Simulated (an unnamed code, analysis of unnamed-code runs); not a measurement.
# Formation energy and levels of the complex V_Si-P_Si in Si (Fd-3m)

Charge states of V_Si-P_Si in Si (Fd-3m), set against the band edges. Model: a cell of 216 host atoms with 1 site emptied and 1 P put on a site of the host.

Method: place-levels on LDA runs: charge-transition levels and formation energies with image-charge correction and potential alignment at the atomic sites, in the unnamed code.

Experimental background.

“Enhanced near-infrared absorber: two-step fabricated structured black silicon and its device application” (2018, pmc:6179974) reports for Si, diamond cubic, by absorptance spectroscopy with Tauc analysis (unstructured n-type silicon wafer, reference for black silicon, 300 K): band gap (indirect optical gap from Tauc plot of Kubelka-Munk function) 1.12 eV [Extrapolated Tauc tangent of Kubelka-Munk function at room temperature; phonon-assisted …].

## 1. The structure

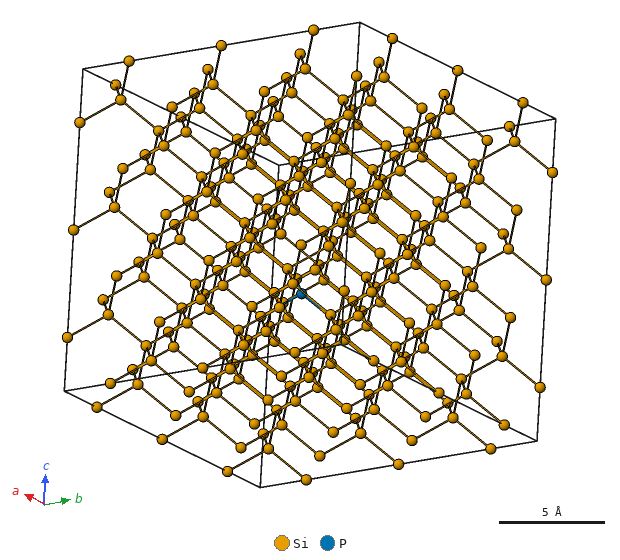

The cell as given, from a free direction (silicon orange, phosphorus blue). Some periodic images of atoms are drawn too.

The cell holds 215 atoms: 214 Si and 1 P. Cell: a = 16.206 Å, b = 16.206 Å, c = 16.206 Å, α = 90.0°, β = 90.0°, γ = 90.0°. It derives from Si (space group Fd-3m). Nearest the centre at fractional (0.417, 0.417, 0.417): Si106 at 2.34 Å, Si107 at 2.34 Å, Si108 at 2.34 Å, P105 at 2.34 Å, Si109 at 3.82 Å, Si110 at 3.82 Å, Si111 at 3.82 Å, Si40 at 3.82 Å.

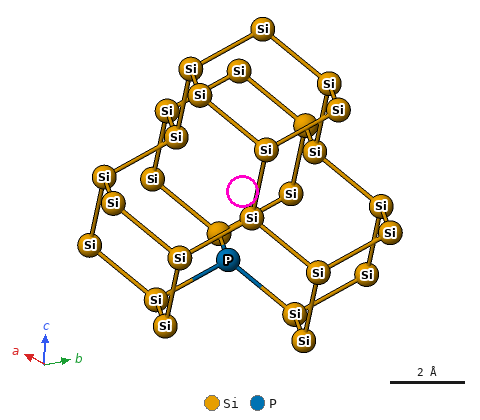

The atoms within 5 Å of the centre. A ring marks the centre wherever it is empty.

The host's dielectric constants go in as inputs: 13.23 for the electrons alone, 13.23 with the ions, computed on the host (DFPT, PBEsol, on the LDA cell), and a cell off the functional's own equilibrium shifts the ionic part.

The cell's shortest repeat is 16.2 Å.

## 2. Charge states

A transition level is the Fermi level at which two charge states cost the same, so each charge needs its own total energy, at its own relaxed structure.

Each atom starts 0.05 Å or so off its site in a random direction: a symmetric start keeps its symmetry, and would miss off-centre moves and Jahn–Teller distortions. Forces are taken at the zone centre alone. The cell holds 1 electron more than the neutral one, with a uniform background that keeps it neutral on the whole.

The sampling was tested on the host first: at the k-points planned (1x1x1 Gamma-centred) its energy lies 0.015 eV an atom from the dense-mesh value, under the bound of 0.02 eV set for this test; that bounds the host's error, not the defect's.

One state's input; the others differ in charge, spin, start and seed, and in occupations where the table says so.

Contents of qm1.relax_smeared/input.yaml:

```yaml
crystal:
  lattice:
    - [5.40196384, 0.0, 0.0]
    - [0.0, 5.40196384, 0.0]
    - [0.0, 0.0, 5.40196384]
  atoms:
    - { symbol: Si, position: [0.0, 0.0, 0.0] }
    - { symbol: Si, position: [0.0, 0.5, 0.5] }
    - { symbol: Si, position: [0.5, 0.0, 0.5] }
    - { symbol: Si, position: [0.5, 0.5, 0.0] }
    - { symbol: Si, position: [0.25, 0.25, 0.25] }
    - { symbol: Si, position: [0.25, 0.75, 0.75] }
    - { symbol: Si, position: [0.75, 0.25, 0.75] }
    - { symbol: Si, position: [0.75, 0.75, 0.25] }
  supercell: [3, 3, 3]
  defects: [{ vacancy: 108 }, { substitution: { at: 104, symbol: P } }]
total_charge: -1
basis:
  ecutwfc: 420
  xc_grid: 2
hamiltonian:
  xc: lda
kpoints:
  mp_grid: { grid: [1, 1, 1] }
scf:
  occupations: { method: fermi_dirac, width: 0.01 }
  max_iter: 60
output:
  forces: true
  charged_corrections:
    epsilon: 13.23
    static_epsilon: 13.23
    defect_position: [0.416667, 0.416667, 0.416667]
relax:
  f_tol: 0.01
  max_steps: 80
  random_displacement: { amplitude: 0.05, seed: 8 }
checkpoint:
  write: "../qm1.relax_smeared.run"
  compress: false
  write_wavefunctions: true
  write_every: 100000
```

Run with:

```sh
dft run input.yaml --threads 4 --pin off --max-ram 18841MiB --backend cpu --events-out ev --progress --plain --runs-dir out
```

The run of this state that the levels use, under LDA:

Contents of qm1.point/input.yaml:

```yaml
crystal:
  checkpoint: "../qm1.relax_smeared.run"
  host: checkpoint
total_charge: -1
basis:
  ecutwfc: 420
  xc_grid: 2
hamiltonian:
  xc: lda
kpoints:
  mp_grid: { grid: [1, 1, 1] }
scf:
  occupations: { method: fermi_dirac, width: 0.01 }
  max_iter: 60
output:
  forces: true
  eigenvalues: true
  charged_corrections:
    epsilon: 13.23
    static_epsilon: 13.23
    defect_position: [0.416667, 0.416667, 0.416667]
  eigenstates: { localisation: true }
  populations: true
  band_densities: [{ bands: [v1, v1] }, { bands: [c1, c1] }]
  write_density: true
  write_potential: true
  volumetric_format: npy
checkpoint:
  write: "../qm1.point.run"
  compress: false
  write_wavefunctions: false
  write_every: 100000
```

Relaxations under LDA at the zone centre alone; times on 4 threads of Arm Neoverse V2, shared host:

```csv
charge,moment (μB),occupations,outcome,steps,largest displacement against the far atoms (Å),time
0,1,fermi-dirac,converged,11,0.53,24 min
−1,0,fermi-dirac,converged,10,0.83,11 min
−1,2,fermi-dirac,converged,8,0.39,19 min
```

Single points under LDA at the zone centre alone; times on 4 threads of Arm Neoverse V2, shared host:

```csv
charge,moment (μB),occupations,outcome,time
0,1,fermi-dirac,converged,5.1 min
−1,0,fermi-dirac,converged,2.5 min
−1,2,fermi-dirac,converged,5.9 min
```

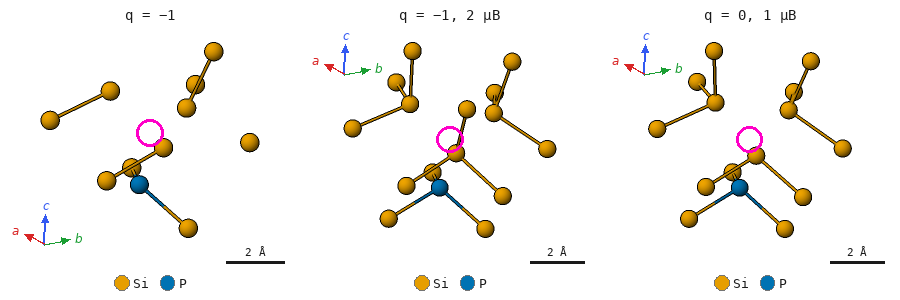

The structures near the centre after relaxation with LDA, by charge. A ring marks the centre wherever it is empty. Bonds to atoms that aren't drawn are left out.

Distances (Å) from the ideal centre to the nearest atoms after relaxation with LDA:

```csv
charge,moment (μB),1.,2.,3.,4.,5.,6.
−1,0,Si 1.56,Si 2.03,Si 2.03,P 2.28,Si 3.51,Si 3.52
−1,2,Si 1.97,Si 1.98,Si 1.99,P 2.25,Si 3.67,Si 3.67
0,1,Si 1.89,Si 1.90,Si 2.18,P 2.26,Si 3.52,Si 3.52
```

## 3. place-levels, LDA

A charged cell interacts with its images and the background, and its potential has another zero than the host's. place-levels removes the first by a point-charge model, screened by the static dielectric constant since the ions have relaxed around the charge, and the second by comparing potentials at atoms far from the defect.

The host is a run of the defect-free crystal in the same cutoffs, grids and k-points, so that basis and sampling errors cancel in part in the differences. The host is run in a cell of 8 atoms on a matching mesh. Its band edges are searched through the zone by a band path, so the gap is smaller than, or equal to, that on the mesh. Chemical potentials are energies per atom of Si (diamond) and P (black phosphorus), run with the same functional and cutoff.

Contents of levels.point.yaml:

```yaml
host:
  run: host.point.run
states: [q0_M1.point.run, qm1.point.run, qm1_M2.point.run]
geometry_from:
  q0_M1.point.run: q0_M1.relax_smeared.run
  qm1.point.run: qm1.relax_smeared.run
  qm1_M2.point.run: qm1_M2.relax_smeared.run
chemical_potentials:
  Si:
    energy: -608.647425
    dataset: "<sha256 of the dataset>"
  P:
    energy: -725.958304
    dataset: <sha256 of the dataset>
epsilon: 13.23
static_epsilon: 13.23
vertical:
  - { from: qm1.point.run, to: qm1.point_neutral.run }
  - { from: qm1_M2.point.run, to: qm1_M2.point_neutral.run }
```

Run with:

```sh
dft place-levels levels.point.yaml -- --threads 4 --pin off --max-ram 18841MiB
```

Numbers of over 12 decimals in the logs are rounded to 6 here.

What it wrote:

```text
[... repeated set-up lines and file paths are left out, and long positions are rounded to six places ...]
(0/-1) 0.382 eV above the valence edge, 0.053 eV under the conduction edge
formation energy of charge 0: +2.405 eV with the Fermi level at the valence edge
formation energy of charge -1: +2.786 eV with the Fermi level at the valence edge
vertical -1 to 0: no energy, since no alignment is typed
  the change from vertical[0].from (qm1.point.run) to vertical[0].to (qm1.point_neutral.run): by its potential at epsilon 13.23 it stands at 0.418 0.465 0.467, with an rms radius of about 6.9 Å (4.1 3.9 3.9 Å across the planes of the cell's vectors); [...]
vertical -1 to 0: no energy, since no alignment is typed
  the change from vertical[1].from (qm1_M2.point.run) to vertical[1].to (qm1_M2.point_neutral.run): by its spins about the atoms it stands at 0.441 0.458 0.457, with an rms radius of about 5.4 Å (3.2 3.1 3.1 Å across the planes of the cell's vectors); [...]
  edges by lda, gap 0.435 eV; the host is sampled to repeats of 16.21 Å
  the defect's cells are sampled to repeats of 16.21 Å, like sampling
  charge 0: +0.000 eV for its dipole among its images, +0.000 omitted
  charge -1: -130964.1697 eV with its correction of +0.146 eV, at epsilon 13.23, aligned at sites: -0.0507 eV, mean over 93 atomic sites at or beyond 8.10 Å from the defect at [0.4167, 0.4167, 0.4167], with +0.000000 for the charge's moments and without [...]
  charge -1: states[2] (qm1_M2.point.run) stands 0.217 eV higher, with a moment of 2.00 μB against 0.00
  of states[0] (q0_M1.point.run): its only k-point is the zone centre, where a defect's energies can be off by tenths of an eV or more: see "From the zone centre to a mesh" in the quickstart; [...]
  of states[1] (qm1.point.run): it parts from the run at its places by a charge that spreads by about 4.1 Å along one vector (2.8 Å or more is wide), by its potential at epsilon 13.23, taken for that of held ions (one typed too small widens it), where the [...]
  of states[2] (qm1_M2.point.run): it parts from the run at its places by a charge that spreads by about 3.2 Å along one vector (2.8 Å or more is wide), by the spins about the atoms, where the cell does not tell a trapped carrier from a band state. [...]
  of vertical[0].from (qm1.point.run): its only k-point is the zone centre, where a defect's energies can be off by tenths of an eV or more: see "From the zone centre to a mesh" in the quickstart; [...]
  of vertical[0].to (qm1.point_neutral.run): its only k-point is the zone centre, where a defect's energies can be off by tenths of an eV or more: see "From the zone centre to a mesh" in the quickstart; [...]
  of vertical[1].from (qm1_M2.point.run): its only k-point is the zone centre, where a defect's energies can be off by tenths of an eV or more: see "From the zone centre to a mesh" in the quickstart; [...]
  vertical[1].to (qm1_M2.point_neutral.run): levels filled in part (TS 0.013 eV): its energy is of no whole electron's
  of vertical[1].to (qm1_M2.point_neutral.run): its only k-point is the zone centre, where a defect's energies can be off by tenths of an eV or more: see "From the zone centre to a mesh" in the quickstart; [...]
```

Run time: 0.74 s. Hardware: 4 threads of Arm Neoverse V2, shared host.

Levels between the charges placed, in eV above the valence top:

```csv
,gap (eV),(0/−1)
LDA,0.44,0.38
```

Corrections by state:

```csv
charge,moment (μB),image terms and alignment (eV),band filling (eV),ε used,"over the lowest of its charge, as the program ranks them, band filling apart (eV)"
0,1.0,0.000,-,-,0.000
−1,0.0,0.146,-,13.23,0.000
−1,2.0,0.149,-,13.23,0.217
```

The charged structures listed were also run neutral, and place-levels reads from each pair, by the potential or the spins, how wide the charge is by which they differ; that can be the carrier of either run.

```csv
charge,rms radius (Å),spread where it is widest against the cell (Å),wide from (Å),reading
−1,6.9,4.09,2.81,wide
```

The neutral runs of these pairs need not share the spin of the lowest neutral state, and very wide values only mean spread over the cell.

From the program's caveats on the states, each cut to its opening words:

- charge 0 (1 μB), −1, −1 (2 μB): its only k-point is the zone centre, where a defect's energies can be off by tenths of an eV or more
- charge 0 (1 μB): its displacements don't fall off away from the defect: farther atoms stand 0.016 Å off the host's places
- charge −1: it parts from the run at its places by a charge that spreads by about 4.1 Å along one vector (2.8 Å or more is wide), by its potential at epsilon 13.23, taken [...]
- charge −1: its displacements don't fall off away from the defect: farther atoms stand 0.018 Å off the host's places
- charge −1 (2 μB): it parts from the run at its places by a charge that spreads by about 3.2 Å along one vector (2.8 Å or more is wide), by the spins about the atoms, where the [...]
- charge −1 (2 μB): its displacements don't fall off away from the defect: farther atoms stand 0.011 Å off the host's places

Formation energies (eV), elemental references (Δμ(Si) = 0.00 eV, Δμ(P) = 0.00 eV):

```csv
charge,Fermi level at the valence top,at the conduction bottom
0,2.40,2.40
−1,2.79,2.35
```

The charge transition levels (eV, zero at the valence-band top of the host):

```csv
,conduction bottom,valence top
V_Si-P_Si,0.44,0.00
```

```csv
,level,energy (eV)
V_Si-P_Si,(0/−1),0.38
```

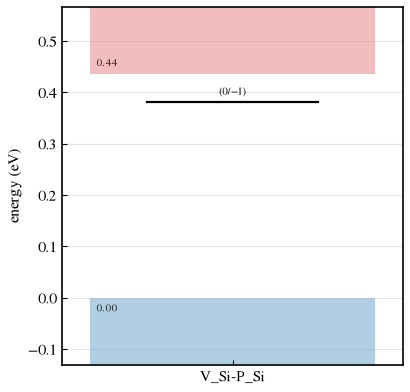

Charge transition levels. Shaded: valence and conduction bands.

## 4. What came out

```
gap of the host                                                             : 0.44 eV (LDA)
level (0/minus 1)                                                           : 0.38 eV above the valence top
lowest of the charges placed, just above the valence top (0.02 eV)          : 0
lowest of the charges placed, just below the conduction bottom (0.02 eV)    : −1
lowest formation energy at mid-gap of the charges run, elemental references : 2.40 eV
```

Of the charges placed (−1 and 0), the lowest changes at 0.38 eV (0/−1) above the valence top, in a gap of 0.44 eV. (0/−1) lies nearer to a band edge than the share of the finite-size correction in it (0.15 eV), and that correction holds for a localised charge alone. (0/−1) lies 0.05 eV from a band edge, less than the doubt on such levels. Charges above 0 and below −1 were not placed, so these runs say nothing of levels that involve them. States placed: 0 at 1 μB; −1 at 0 μB and 2 μB. Other spin states or structures, where not listed, weren't placed. P is taken at its element; compounds, which aren't counted here, bound the chemical potentials and would shift these formation energies. Limits: LDA makes the gap too small and tends to spread out bound carriers.

Computed beside measured:

| quantity | measured | LDA |
| --- | --- | --- |
| band gap (least gap of the host) (eV) | 1.12 | 0.44 (-0.68 eV) |

Measured values from pmc:6179974 (2018).

**Verdict.** The band gap is off by -0.68 eV: a clear miss. Local and semilocal functionals usually give gaps below the measured ones. An optical gap can lie under the band gap by the exciton's binding. Zero-point and thermal motion shift the measured gap.

[Logs are printed without paths, hosts, clocks, repeated set-up lines and the standing remarks that a program may print on its own settings, such as how far it seeks lower states.]

[Hosts, paths, dates, database ids (printed as entryN), source tags and the programs' standing remarks are cut or masked in the printed files.]

[Where a table of states has a column of steps, it counts the stored structures, which are thinned; the runs took as many ionic steps or more.]

[A defect's name tells the site on which it was built; relaxed atoms can leave that site.]

[For some hosts the program warned that the k-mesh of the response run may be too coarse for force constants and the static dielectric constant; such warnings are not shown here.]
